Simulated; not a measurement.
# CH₃Ge (doublet): trial inputs and their diagnosis

2 inputs are run for CH₃Ge (doublet) as typed; the log has to tell whether the result can be used and what must change.

Computed with an electronic-structure code, Gaussian basis. Level: the settings change from run to run.

16 further runs of the same task are left out: 4 that didn't finish, 12 set aside as unsound or not needed.

## Step 1: What is computed

The geometry is a PBE0/def2-TZVP stationary point (not a proven minimum). No spin-orbit coupling is included. The filled d shell of Ge may be among the frozen orbitals whatever the setting's name suggests; the logs give the count.

5 atoms, charge 0, spin multiplicity 2.

Atoms are counted from 1 here; the program's logs count them from 0.

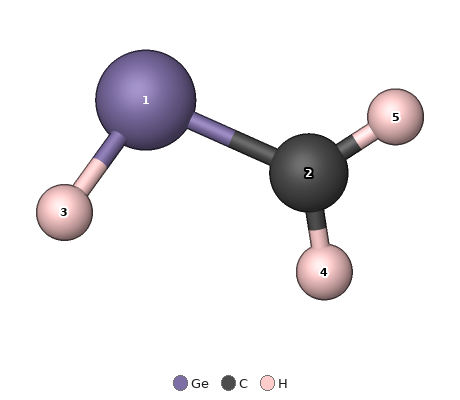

The structure; germanium purple, carbon dark grey, hydrogen pink; atoms are numbered from 1 in the order of the file.

## Step 2: Attempt 1

Input file in.yaml:

```yaml
crystal:
  periodic: [false, false, false]
  atoms:
    - {symbol: Ge, position_ang: [-0.010779, 0.032151, 0.310414]}
    - {symbol: C, position_ang: [0.050474, -0.062529, -1.571171]}
    - {symbol: H, position_ang: [0.350811, -1.472587, 0.652420]}
    - {symbol: H, position_ang: [-0.400886, -0.903724, -2.097076]}
    - {symbol: H, position_ang: [0.225451, 0.804390, -2.203997]}
basis:
  gaussian: {orbitals: def2-SVP, point_charges: [{charge: -1.00, position_ang: [3.724, 0.172, 0.907]}]}
correlation: {method: sc_nevpt2, electrons: outside_noble_gas, active_space: {window: {electrons: 3, orbitals: 3}}}
scf: {lower_state_search: light}
magnetization: {spin_polarized: true, initial_magnetization: 1}
```

Run with:

```sh
> dft run in.yaml --threads 1 --pin off --events-out ev --progress --plain --max-ram 2393MiB
```

The log of the run:

```text
Error: invalid value for `correlation.active_space`: it starts from restricted Hartree–Fock orbitals; set hamiltonian.xc: hf without magnetization.spin_polarized
```

Wall time 0.03 s (1 thread of Arm Neoverse N1, shared host).

Diagnosis: The run was refused. An active space is asked on unrestricted orbitals. Cure: drop spin_polarized: true.

## Step 3: Attempt 2

Input file in.yaml:

```yaml
crystal:
  periodic: [false, false, false]
  atoms:
    - {symbol: Ge, position_ang: [-0.010779, 0.032151, 0.310414]}
    - {symbol: C, position_ang: [0.050474, -0.062529, -1.571171]}
    - {symbol: H, position_ang: [0.350811, -1.472587, 0.652420]}
    - {symbol: H, position_ang: [-0.400886, -0.903724, -2.097076]}
    - {symbol: H, position_ang: [0.225451, 0.804390, -2.203997]}
basis:
  gaussian: {orbitals: cc-pVDZ}
magnetization: {spin_polarized: false, initial_magnetization: 9}
hamiltonian: {xc: {name: r2SCAN}}
correlation: {method: ccsd_t, electrons: valence, diis_vectors: 12}
```

The command is unchanged.

The log of the run, cut to the lines that bear on the results:

```text
Functional definition: r2SCAN
  name "r2SCAN"
  cite "Furness, Kaplan, Ning, Perdew & Sun, J. Phys. Chem. Lett. 11, 8208 (2020) doi:10.1021/acs.jpclett.0c02405"
  cite "Furness, Kaplan, Ning, Perdew & Sun, J. Phys. Chem. Lett. 11, 9248 (2020) doi:10.1021/acs.jpclett.0c03077"
  parent r2scan
[...]
589 factors; integrals over basis functions are off by at most 1.1e-3 eV
[...]
a density is far from that of the atoms, so the factors are made again for it
630 factors; integrals over basis functions are off by at most 1.0e-3 eV
[...]
mean field -57566.42552054 eV, -2115.5271179552 hartree, gradient 2.6e-6 eV, S^2 24.750000; 6 other end points of the search recorded, 0 dependent functions left out
[...]
10 core orbitals not correlated: weight in the atoms' cores, before any rotation towards them, 1.000 or more for the frozen orbitals, at most 0.000 for the correlated occupied ones
reference -57517.57045908 eV, -2113.7317275617 hartree; 15, 6 occupied and 31, 40 virtual orbitals, 630 factors
second order -3.82633020 eV of doubles, -0.39689557 eV of singles
cycle   1  -4.55675477 eV  change   -3.4e-1 eV  update   5.9e-2
[...]
cycle  16  -4.78690305 eV  change   -1.0e-5 eV  update   8.1e-6
perturbative correction -0.14249094 eV, -0.0052364455 hartree
Total energy: -57522.49985307 eV, -2113.9128794494 hartree
```

Run time: 48 s. Hardware: 1 thread of Arm Neoverse N1, shared host.

Diagnosis: The run converged, which proves nothing about the input. Far too many unpaired electrons are asked for. Its energy belongs to the state of multiplicity 10, not to the doublet that was meant. Cure: set initial_magnetization to that of the wanted state.

## Step 4: Summary

| attempt | level | ended | cause | time |
| --- | --- | --- | --- | --- |
| 1 | NEVPT2(3,3)/def2-SVP | refused | an active space is asked on unrestricted orbitals | 0.03 s |
| 2 | CCSD(T)/cc-pVDZ | converged | far too many unpaired electrons are asked for | 48 s |

1 refused, 1 converged. The input that converges on a wrong geometry or spin is the dangerous one: no error points at it, so geometry and ⟨S²⟩ have to be checked.
